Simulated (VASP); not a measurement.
# How strain moves the gap of TiO2 (Anatase), part 2 of 4

Aim: follow the gap and pressure of TiO2 (Anatase) through compression, expansion and shear. All runs use PBE. Left out of this account: 1 further run (self-consistent run: a reference on another mesh). The start is a cell from a database of measured crystal structures.

VASP 6.6.1; PBE; plane waves and PAW (Ti_sv, O).

So far, least gap on mesh and path (eV): step 2 (bands, cell as listed) 2.10.

## (3) Bands, volume times 1.04

The cell is expanded evenly, with fractional positions held.

File INCAR:

```
SYSTEM = TiO2
PREC = Accurate
ENCUT = 520
EDIFF = 1E-06
NELM = 100
ISMEAR = -1
SIGMA = 0.05
LREAL = .FALSE.
ALGO = Normal
GGA = PE
NBANDS = 40
LASPH = .TRUE.
LORBIT = 11
LWAVE = .FALSE.
LCHARG = .FALSE.
KPAR = 4
```

File POSCAR:

```
TiO2
1.0
   -3.8339978159      0.0000000000      0.0000000000
    0.0000000000      3.8339978159      0.0000000000
    1.9169989080     -1.9169989080     -4.8199032318
Ti O
2 4
Direct
    0.0000000000      0.0000000000      0.0000000000
    0.7500000000      0.2500000000      0.5000000000
    0.7919000000      0.7919000000      0.5838000000
    0.5419000000      0.0419000000      0.0838000000
    0.9581000000      0.4581000000      0.9162000000
    0.2081000000      0.2081000000      0.4162000000
```

File KPOINTS:

```
Automatic mesh
0
Gamma
7 7 7
0 0 0
```

File KPOINTS_OPT:

```
Line mode
16
Line-mode
Reciprocal
  0.00000000   0.00000000   0.00000000 GAMMA
 -0.50000000   0.50000000   0.00000000 X

 -0.50000000   0.50000000   0.00000000 X
 -0.42090717   0.57909283  -0.07909283 Y

 -0.42090717   0.57909283  -0.07909283 Y
  0.00000000   0.57909283  -0.28954641 S

  0.00000000   0.57909283  -0.28954641 S
  0.00000000   0.00000000   0.00000000 GAMMA

  0.00000000   0.00000000   0.00000000 GAMMA
  0.00000000   0.00000000   0.50000000 Z

  0.00000000   0.00000000   0.50000000 Z
  0.00000000   0.42090717   0.28954641 S1

  0.00000000   0.42090717   0.28954641 S1
  0.00000000   0.50000000   0.00000000 N

  0.00000000   0.50000000   0.00000000 N
 -0.50000000   0.50000000   0.25000000 P

 -0.50000000   0.50000000   0.25000000 P
 -0.42090717   0.42090717   0.50000000 Y1

 -0.42090717   0.42090717   0.50000000 Y1
  0.00000000   0.00000000   0.50000000 Z

 -0.50000000   0.50000000   0.00000000 X
 -0.50000000   0.50000000   0.25000000 P
```

Potentials, in the order of the species: Ti_sv and O (PBE family, release 64).

Run with:

```bash
$ mpirun -np 4 vasp_std
```

What it wrote:

```text
[... set-up lines as in an earlier step ...]
 entering main loop
       N       E                     dE             d eps       ncg     rms          rms(c)
DAV:   1     0.635284299387E+03    0.63528E+03   -0.23321E+04  3200   0.139E+03
DAV:   2     0.167503150896E+02   -0.61853E+03   -0.56138E+03  3336   0.435E+02
DAV:   3    -0.664916047532E+02   -0.83242E+02   -0.81387E+02  4176   0.159E+02
DAV:   4    -0.712505037798E+02   -0.47589E+01   -0.47365E+01  4760   0.344E+01
DAV:   5    -0.714147779857E+02   -0.16427E+00   -0.16426E+00  3912   0.478E+00    0.309E+01
DAV:   6    -0.547391950517E+02    0.16676E+02   -0.42041E+01  4168   0.720E+01    0.123E+01
DAV:   7    -0.541535373570E+02    0.58566E+00   -0.82808E+00  3792   0.284E+01    0.953E+00
DAV:   8    -0.541698274448E+02   -0.16290E-01   -0.50784E-01  3776   0.375E+00    0.868E+00
DAV:   9    -0.545241902099E+02   -0.35436E+00   -0.16408E+00  4656   0.155E+01    0.756E+00
DAV:  10    -0.539764433176E+02    0.54775E+00   -0.41987E-01  4144   0.664E+00    0.346E+00
DAV:  11    -0.538646703790E+02    0.11177E+00   -0.18640E-01  4344   0.318E+00    0.137E+00
DAV:  12    -0.538695314876E+02   -0.48611E-02   -0.28334E-02  3720   0.146E+00    0.983E-01
DAV:  13    -0.538583030427E+02    0.11228E-01   -0.76622E-03  4632   0.892E-01    0.428E-01
DAV:  14    -0.538567157491E+02    0.15873E-02   -0.35091E-03  4208   0.376E-01    0.155E-01
DAV:  15    -0.538565325746E+02    0.18317E-03   -0.52111E-04  4880   0.120E-01    0.444E-02
DAV:  16    -0.538565206408E+02    0.11934E-04   -0.59508E-05  4712   0.590E-02    0.263E-02
DAV:  17    -0.538565174436E+02    0.31972E-05   -0.13417E-05  3816   0.419E-02    0.939E-03
DAV:  18    -0.538565169060E+02    0.53761E-06   -0.59044E-07  2416   0.555E-03
   1 F= -.53856517E+02 E0= -.53856517E+02  d E =-.117087E-09
 Start KPOINTS_OPT (optional k-point list driver)
k-point batch [1-40\176]
       N       E                     dE             ncg
DAV:   1    -0.629204561966E+03   -0.57571E+05     3200
DAV:   2    -0.234401007676E+05   -0.22811E+05     3328
DAV:   3    -0.263805254854E+05   -0.29404E+04     4288
DAV:   4    -0.265892978515E+05   -0.20877E+03     4776
DAV:   5    -0.265959885472E+05   -0.66907E+01     3872
DAV:   6    -0.265960812937E+05   -0.92746E-01     4192
DAV:   7    -0.265960832307E+05   -0.19371E-02     3912
DAV:   8    -0.265960832635E+05   -0.32829E-04     3672
DAV:   9    -0.265960832638E+05   -0.27879E-06     2328
[...]
k-point batch [161-176\176]
       N       E                     dE             ncg
DAV:   1     0.334402018156E+05   -0.28952E+05     1280
DAV:   2     0.242257836250E+05   -0.92144E+04     1320
DAV:   3     0.230453435777E+05   -0.11804E+04     1720
DAV:   4     0.229568920477E+05   -0.88452E+02     1872
DAV:   5     0.229540186025E+05   -0.28734E+01     1600
DAV:   6     0.229539895541E+05   -0.29048E-01     1696
DAV:   7     0.229539889309E+05   -0.62318E-03     1584
DAV:   8     0.229539889182E+05   -0.12680E-04     1304
DAV:   9     0.229539889180E+05   -0.18992E-06      984
```

It took 2.5 min on 4 MPI ranks of AMD EPYC 7R43, shared host; peak memory 1 GiB; 10 min of CPU time.

From OUTCAR (step 3):

```text
  LATTYP: Found a body centered tetragonal cell.
 ALAT       =     3.8339978159
 C/A-ratio  =     2.5142962846

 Found     40 irreducible k-points:

   dimension x,y,z NGX =    30 NGY =   30 NGZ =   42
   dimension x,y,z NGXF=    60 NGYF=   60 NGZF=   84

   ENCUT  =  520.0 eV  38.22 Ry    6.18 a.u.   7.13  7.13 10.28*2*pi/ulx,y,z

   NELECT =      48.0000    total number of electrons

 E-fermi :   4.1212

 k-point     1 :       0.0000    0.0000    0.0000
  band No.  band energies     occupation
    ...
     20       2.2656      2.00000
     21       2.2656      2.00000
     22       2.2870      2.00000
     23       2.6157      2.00000
     24       2.6157      2.00000
     25       5.0694      0.00000
     26       5.7526      0.00000
     27       6.8180      0.00000
     28       6.8180      0.00000
     29       6.8546      0.00000
    ...

 k-point     2 :       0.1429    0.0000    0.0000
  band No.  band energies     occupation
    ...
     20       1.8549      2.00000
     21       2.1481      2.00000
     22       2.2999      2.00000
     23       2.3548      2.00000
     24       2.6192      2.00000
     25       5.4834      0.00000
     26       5.8285      0.00000
     27       6.3827      0.00000
     28       6.5784      0.00000
     29       6.7691      0.00000
    ...

  Total       -1.2432230     -1.2432230     -0.8736533      0.0000000     -0.0000000      0.0000000
  in kB      -28.1136719    -28.1136719    -19.7563930      0.0000000     -0.0000000      0.0000000
  external PRESSURE =     -25.3279123 kB  Pullay stress =       0.0000000 kB

  energy-cutoff  :      520.00
  volume of cell :       70.85
      direct lattice vectors                 reciprocal lattice vectors
    -3.833997816  0.000000000  0.000000000    -0.260824353  0.000000000 -0.103736522
     0.000000000  3.833997816  0.000000000     0.000000000  0.260824353 -0.103736522
     1.916998908 -1.916998908 -4.819903232     0.000000000  0.000000000 -0.207473045

 POSITION                                       TOTAL-FORCE (eV/Angst)
 -----------------------------------------------------------------------------------
      0.00000      0.00000      0.00000         0.000000     -0.000000      0.000000
     -1.91700     -0.00000     -2.40995        -0.000000     -0.000000      0.000000
     -1.91700      1.91700     -2.81386         0.000000     -0.000000     -0.100993
     -1.91700     -0.00000     -0.40391         0.000000     -0.000000     -0.100993
     -1.91700     -0.00000     -4.41600        -0.000000      0.000000      0.100993
      0.00000     -0.00000     -2.00604        -0.000000      0.000000      0.100993
 -----------------------------------------------------------------------------------
    total drift:                                0.000000      0.000000     -0.000000

  FREE ENERGIE OF THE ION-ELECTRON SYSTEM (eV)
  ---------------------------------------------------
  free  energy   TOTEN  =       -53.8565169060 eV

  energy  without entropy=      -53.8565169059  energy(sigma->0) =      -53.85651691

 total charge
# of ion       s       p       d       tot
------------------------------------------
    1        2.215   6.275   1.706  10.195
    2        2.215   6.275   1.706  10.195
    3        1.570   3.485   0.000   5.056
    4        1.570   3.485   0.000   5.056
    5        1.570   3.485   0.000   5.056
    6        1.570   3.485   0.000   5.056
--------------------------------------------------
tot         10.710  26.491   3.412  40.613

[... 3 parts as in an earlier step ...]

[... 7 further parts left out ...]
```

This step gave:

```
SCF cycles                        : 18
free energy (TOTEN)               : -53.8565 eV
Fermi energy                      : 4.121 eV
pressure                          : -2.533 GPa
least gap on mesh and path        : 2.007 eV
least direct gap on mesh and path : 2.347 eV
valence top at k                  : -0.4333, 0.4333, 0
```

The electronic bands at the labelled points (eV, zero at the valence-band top; v1 is the highest filled band, c1 the lowest empty one):

```csv
point,v4,v3,v2,v1,c1,c2,c3,c4
Γ,-0.80,-0.78,-0.45,-0.45,2.01,2.69,3.76,3.76
X,-2.00,-2.00,-0.05,-0.05,3.15,3.15,3.60,3.60
Y,-1.85,-1.85,-0.09,-0.09,3.12,3.12,3.54,3.54
S,-1.17,-0.92,-0.87,-0.86,3.04,3.28,3.37,3.40
Γ,-0.80,-0.78,-0.45,-0.45,2.01,2.69,3.76,3.76
Z,-1.27,-1.27,-0.14,-0.14,2.34,2.34,3.55,3.55
S1,-1.17,-0.92,-0.87,-0.86,3.04,3.28,3.37,3.40
N,-1.88,-0.90,-0.89,-0.64,3.06,3.35,3.36,3.45
P,-1.56,-1.56,-0.23,-0.23,3.36,3.36,3.40,3.40
Y1,-1.85,-1.85,-0.09,-0.09,3.12,3.12,3.54,3.54
Z,-1.27,-1.27,-0.14,-0.14,2.34,2.34,3.55,3.55
jump to X,-2.00,-2.00,-0.05,-0.05,3.15,3.15,3.60,3.60
P,-1.56,-1.56,-0.23,-0.23,3.36,3.36,3.40,3.40
```

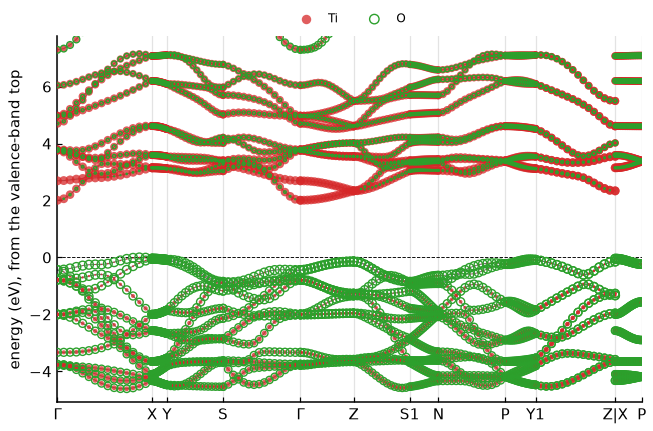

Electronic bands along the path; dots are coloured as in the legend, and their area grows with the weight.

Force by atom:

```csv
atom,x (eV/Å),y (eV/Å),z (eV/Å),size
Ti1,0.000,0.000,0.000,0.000
Ti2,0.000,0.000,0.000,0.000
O3,0.000,0.000,-0.101,0.101
O4,0.000,0.000,-0.101,0.101
O5,0.000,0.000,0.101,0.101
O6,0.000,0.000,0.101,0.101
```

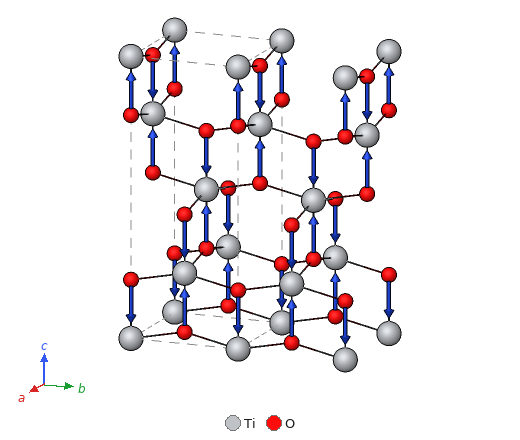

Force as arrows, the longest 0.101 eV/Å. 1×2×1 conventional cells are drawn. Some periodic images of atoms are drawn too.

The gap is 2.01 eV, indirect. That is -0.09 eV from the cell as listed. The pressure is -2.53 GPa.

## (4) Bands, volume times 1.08

The cell is expanded evenly, with fractional positions held.

INCAR is that of step 3.

POSCAR, as its differences from that of step 3:

```diff
@@ -2,5 +2,5 @@
 1.0
-   -3.8339978159      0.0000000000      0.0000000000
-    0.0000000000      3.8339978159      0.0000000000
-    1.9169989080     -1.9169989080     -4.8199032318
+   -3.8825345864      0.0000000000      0.0000000000
+    0.0000000000      3.8825345864      0.0000000000
+    1.9412672932     -1.9412672932     -4.8809211427
 Ti O
```

KPOINTS is that of step 3.

File KPOINTS_OPT:

```
Line mode
16
Line-mode
Reciprocal
  0.00000000   0.00000000   0.00000000 GAMMA
  0.50000000   0.50000000  -0.50000000 X

  0.50000000   0.50000000  -0.50000000 X
  0.57909283   0.42090717  -0.50000000 Y

  0.57909283   0.42090717  -0.50000000 Y
  0.57909283   0.00000000  -0.28954641 S

  0.57909283   0.00000000  -0.28954641 S
  0.00000000   0.00000000   0.00000000 GAMMA

  0.00000000   0.00000000   0.00000000 GAMMA
  0.00000000   0.00000000   0.50000000 Z

  0.00000000   0.00000000   0.50000000 Z
  0.42090717   0.00000000   0.28954641 S1

  0.42090717   0.00000000   0.28954641 S1
  0.50000000   0.00000000   0.00000000 N

  0.50000000   0.00000000   0.00000000 N
  0.50000000   0.50000000  -0.25000000 P

  0.50000000   0.50000000  -0.25000000 P
  0.42090717   0.42090717   0.07909283 Y1

  0.42090717   0.42090717   0.07909283 Y1
  0.00000000   0.00000000   0.50000000 Z

  0.50000000   0.50000000  -0.50000000 X
  0.50000000   0.50000000  -0.25000000 P
```

Run with:

```bash
$ mpirun -np 4 vasp_std
```

What it wrote:

```text
[... set-up lines as in an earlier step ...]
 entering main loop
       N       E                     dE             d eps       ncg     rms          rms(c)
DAV:   1     0.628169599955E+03    0.62817E+03   -0.23071E+04  3200   0.137E+03
DAV:   2     0.163216098016E+02   -0.61185E+03   -0.55502E+03  3320   0.431E+02
DAV:   3    -0.667629129325E+02   -0.83085E+02   -0.81284E+02  4144   0.158E+02
DAV:   4    -0.715316871305E+02   -0.47688E+01   -0.47461E+01  4848   0.344E+01
DAV:   5    -0.716839397222E+02   -0.15225E+00   -0.15224E+00  3864   0.453E+00    0.298E+01
DAV:   6    -0.549056247550E+02    0.16778E+02   -0.43218E+01  4120   0.708E+01    0.132E+01
DAV:   7    -0.541656295550E+02    0.74000E+00   -0.89053E+00  3816   0.299E+01    0.919E+00
DAV:   8    -0.542757786097E+02   -0.11015E+00   -0.64155E-01  3944   0.396E+00    0.900E+00
DAV:   9    -0.555131029913E+02   -0.12373E+01   -0.43782E+00  4536   0.193E+01    0.128E+01
DAV:  10    -0.549633150209E+02    0.54979E+00   -0.10052E+00  3688   0.104E+01    0.114E+01
DAV:  11    -0.563831277591E+02   -0.14198E+01   -0.10857E+00  4072   0.776E+00    0.173E+01
DAV:  12    -0.546434535368E+02    0.17397E+01   -0.14715E+00  3488   0.672E+00    0.102E+01
DAV:  13    -0.541406840542E+02    0.50277E+00   -0.43011E-01  3840   0.376E+00    0.656E+00
DAV:  14    -0.537722156220E+02    0.36847E+00   -0.82427E-01  3656   0.512E+00    0.145E+00
DAV:  15    -0.537627903013E+02    0.94253E-02   -0.36028E-02  4608   0.108E+00    0.657E-01
DAV:  16    -0.537602842629E+02    0.25060E-02   -0.23216E-02  3704   0.836E-01    0.316E-01
DAV:  17    -0.537606086546E+02   -0.32439E-03   -0.13343E-03  4312   0.297E-01    0.387E-01
DAV:  18    -0.537593498067E+02    0.12588E-02   -0.17619E-03  3552   0.226E-01    0.150E-01
DAV:  19    -0.537591212091E+02    0.22860E-03   -0.62979E-04  3848   0.123E-01    0.166E-02
DAV:  20    -0.537591251566E+02   -0.39475E-05   -0.31172E-05  3864   0.255E-02    0.137E-02
DAV:  21    -0.537591239482E+02    0.12084E-05   -0.15263E-06  3160   0.924E-03    0.830E-03
DAV:  22    -0.537591230998E+02    0.84842E-06   -0.16496E-06  2760   0.665E-03
   1 F= -.53759123E+02 E0= -.53759123E+02  d E =-.270981E-09
 Start KPOINTS_OPT (optional k-point list driver)
k-point batch [1-40\176]
       N       E                     dE             ncg
DAV:   1    -0.149994770852E+04   -0.57262E+05     3200
DAV:   2    -0.240186300057E+05   -0.22519E+05     3280
DAV:   3    -0.269913259319E+05   -0.29727E+04     4296
DAV:   4    -0.272052552079E+05   -0.21393E+03     4896
DAV:   5    -0.272119934830E+05   -0.67383E+01     3824
DAV:   6    -0.272121082583E+05   -0.11478E+00     4248
DAV:   7    -0.272121109947E+05   -0.27364E-02     3832
DAV:   8    -0.272121110577E+05   -0.62937E-04     3640
DAV:   9    -0.272121110601E+05   -0.24168E-05     2336
DAV:  10    -0.272121110602E+05   -0.16028E-06     2520
[...]
k-point batch [161-176\176]
       N       E                     dE             ncg
DAV:   1     0.332664344659E+05   -0.28899E+05     1280
DAV:   2     0.242155779288E+05   -0.90509E+04     1320
DAV:   3     0.230371795295E+05   -0.11784E+04     1736
DAV:   4     0.229516516653E+05   -0.85528E+02     1816
DAV:   5     0.229489840679E+05   -0.26676E+01     1608
DAV:   6     0.229489581618E+05   -0.25906E-01     1672
DAV:   7     0.229489576915E+05   -0.47030E-03     1616
DAV:   8     0.229489576846E+05   -0.69116E-05     1424
DAV:   9     0.229489576845E+05   -0.98229E-07      952
```

It took 2.5 min on 4 MPI ranks; peak memory 1.1 GiB.

OUTCAR, selected parts (step 4):

```text
  LATTYP: Found a body centered tetragonal cell.
 ALAT       =     3.8825345864
 C/A-ratio  =     2.5142962846

 Found     40 irreducible k-points:

   ENCUT  =  520.0 eV  38.22 Ry    6.18 a.u.   7.22  7.22 10.41*2*pi/ulx,y,z

   NELECT =      48.0000    total number of electrons

 E-fermi :   3.7498

 k-point     1 :       0.0000    0.0000    0.0000
  band No.  band energies     occupation
    ...
     20       1.9206      2.00000
     21       1.9206      2.00000
     22       1.9671      2.00000
     23       2.3210      2.00000
     24       2.3210      2.00000
     25       4.6599      0.00000
     26       5.2920      0.00000
     27       6.2920      0.00000
     28       6.2920      0.00000
     29       6.3364      0.00000
    ...

 k-point     2 :       0.1429    0.0000    0.0000
  band No.  band energies     occupation
    ...
     20       1.5391      2.00000
     21       1.8280      2.00000
     22       1.9879      2.00000
     23       2.0473      2.00000
     24       2.3150      2.00000
     25       5.0502      0.00000
     26       5.3643      0.00000
     27       5.8754      0.00000
     28       6.0695      0.00000
     29       6.2467      0.00000
    ...

  Total       -4.2976971     -4.2976971     -4.1196359      0.0000000      0.0000000      0.0000000
  in kB      -93.5866564    -93.5866564    -89.7091938      0.0000000      0.0000000      0.0000000
  external PRESSURE =     -92.2941689 kB  Pullay stress =       0.0000000 kB

  energy-cutoff  :      520.00
  volume of cell :       73.58
      direct lattice vectors                 reciprocal lattice vectors
    -3.882534586  0.000000000  0.000000000    -0.257563707  0.000000000 -0.102439680
     0.000000000  3.882534586  0.000000000     0.000000000  0.257563707 -0.102439680
     1.941267293 -1.941267293 -4.880921143     0.000000000  0.000000000 -0.204879360

 POSITION                                       TOTAL-FORCE (eV/Angst)
 -----------------------------------------------------------------------------------
      0.00000      0.00000      0.00000        -0.000000     -0.000000     -0.000000
     -1.94127      0.00000     -2.44046         0.000000      0.000000     -0.000000
     -1.94127      1.94127     -2.84948        -0.000000     -0.000000     -0.296536
     -1.94127      0.00000     -0.40902         0.000000      0.000000     -0.296536
     -1.94127      0.00000     -4.47190         0.000000      0.000000      0.296536
      0.00000      0.00000     -2.03144        -0.000000     -0.000000      0.296536
 -----------------------------------------------------------------------------------
    total drift:                                0.000000     -0.000000     -0.000000

  FREE ENERGIE OF THE ION-ELECTRON SYSTEM (eV)
  ---------------------------------------------------
  free  energy   TOTEN  =       -53.7591230998 eV

  energy  without entropy=      -53.7591230995  energy(sigma->0) =      -53.75912310

 total charge
# of ion       s       p       d       tot
------------------------------------------
    1        2.204   6.251   1.665  10.120
    2        2.204   6.251   1.665  10.120
    3        1.568   3.465   0.000   5.034
    4        1.568   3.465   0.000   5.034
    5        1.568   3.465   0.000   5.034
    6        1.568   3.465   0.000   5.034
--------------------------------------------------
tot         10.683  26.362   3.330  40.375

[... 4 parts as in an earlier step ...]

[... 7 further parts left out ...]
```

This step gave:

- SCF cycles: 22
- free energy (TOTEN): -53.7591 eV
- Fermi energy: 3.750 eV
- pressure: -9.229 GPa
- least gap on mesh and path: 1.922 eV
- least direct gap on mesh and path: 2.254 eV
- valence top at k: 0.4333, 0.4333, -0.4333

The electronic bands at the labelled points (eV, zero at the valence-band top; v1 is the highest filled band, c1 the lowest empty one):

```csv
point,v4,v3,v2,v1,c1,c2,c3,c4
Γ,-0.82,-0.77,-0.42,-0.42,1.92,2.55,3.55,3.55
X,-1.94,-1.94,-0.05,-0.05,2.98,2.98,3.40,3.40
Y,-1.79,-1.79,-0.08,-0.08,2.95,2.95,3.35,3.35
S,-1.15,-0.91,-0.90,-0.81,2.88,3.10,3.19,3.21
Γ,-0.82,-0.77,-0.42,-0.42,1.92,2.55,3.55,3.55
Z,-1.26,-1.26,-0.15,-0.15,2.23,2.23,3.36,3.36
S1,-1.15,-0.91,-0.90,-0.81,2.88,3.10,3.19,3.21
N,-1.79,-0.93,-0.84,-0.64,2.90,3.17,3.18,3.26
P,-1.52,-1.52,-0.22,-0.22,3.18,3.18,3.22,3.22
Y1,-1.79,-1.79,-0.08,-0.08,2.95,2.95,3.35,3.35
Z,-1.26,-1.26,-0.15,-0.15,2.23,2.23,3.36,3.36
jump to X,-1.94,-1.94,-0.05,-0.05,2.98,2.98,3.40,3.40
P,-1.52,-1.52,-0.22,-0.22,3.18,3.18,3.22,3.22
```

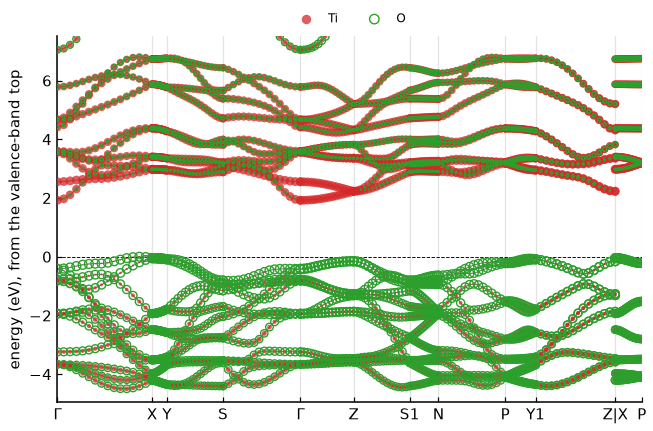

Electronic bands along the path; dots are coloured as in the legend, and their area grows with the weight.

Force by atom:

```csv
atom,x (eV/Å),y (eV/Å),z (eV/Å),size
Ti1,0.000,0.000,0.000,0.000
Ti2,0.000,0.000,0.000,0.000
O3,0.000,0.000,-0.297,0.297
O4,0.000,0.000,-0.297,0.297
O5,0.000,0.000,0.297,0.297
O6,0.000,0.000,0.297,0.297
```

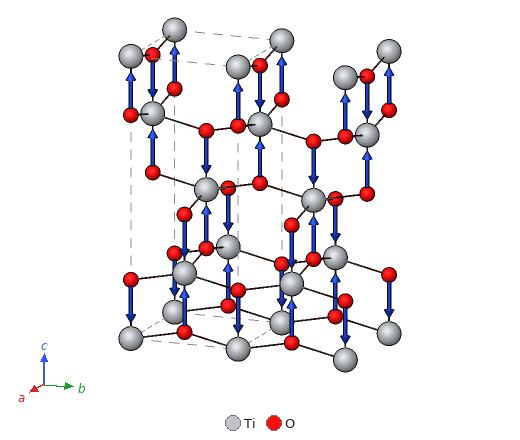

Force as arrows, the longest 0.297 eV/Å. 1×2×1 conventional cells are drawn. Some periodic images of atoms are drawn too.

The gap is 1.92 eV, indirect. That is -0.17 eV from the cell as listed. The pressure is -9.23 GPa.

(Continued in part 3 of 4.)

[Lines on the potential files, build, host, timing and source positions are cut from VASP's logs without a mark.]

[Logs are printed without paths, hosts, clocks, repeated set-up lines and the standing remarks that a program may print on its own settings, such as how far it seeks lower states.]

[Hosts, paths, dates, database ids (printed as entryN), source tags and the programs' standing remarks are cut or masked in the printed files.]

[A measured line is paired with the nearest computed mode of its activity, which favours agreement.]

[In band tables of VASP the shares of atoms and orbitals are scaled to a sum of 1 inside the atoms' spheres.]
